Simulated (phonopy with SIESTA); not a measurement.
# How the atoms of TiO₂ vibrate

Anatase (TiO₂, space group I4₁/amd, No. 141), with a = 3.751 Å and c = 9.522 Å. Drawn are two of the zone-centre modes. The arrows give direction and relative size of each atom's displacement. Modes computed with LDA in SIESTA and phonopy by finite displacements in a 1 × 1 × 1 supercell (10 × 10 × 10 k-points for the unit cell).

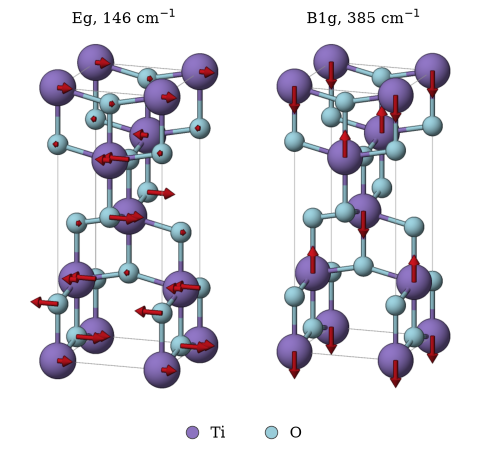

The Eg mode at 146 cm⁻¹ is twofold, so the motion can also point elsewhere; in it O has 53 % of the kinetic energy. The B1g mode at 385 cm⁻¹: Ti has 99 % of the kinetic energy.

The run (SIESTA, forces on displaced supercells, LDA, TiO2, 6 atoms, k-mesh 10×10×10, basis DZP, supercell 1×1×1) took 5.3 min on 4 threads of Intel Xeon at 2.70GHz, shared host.
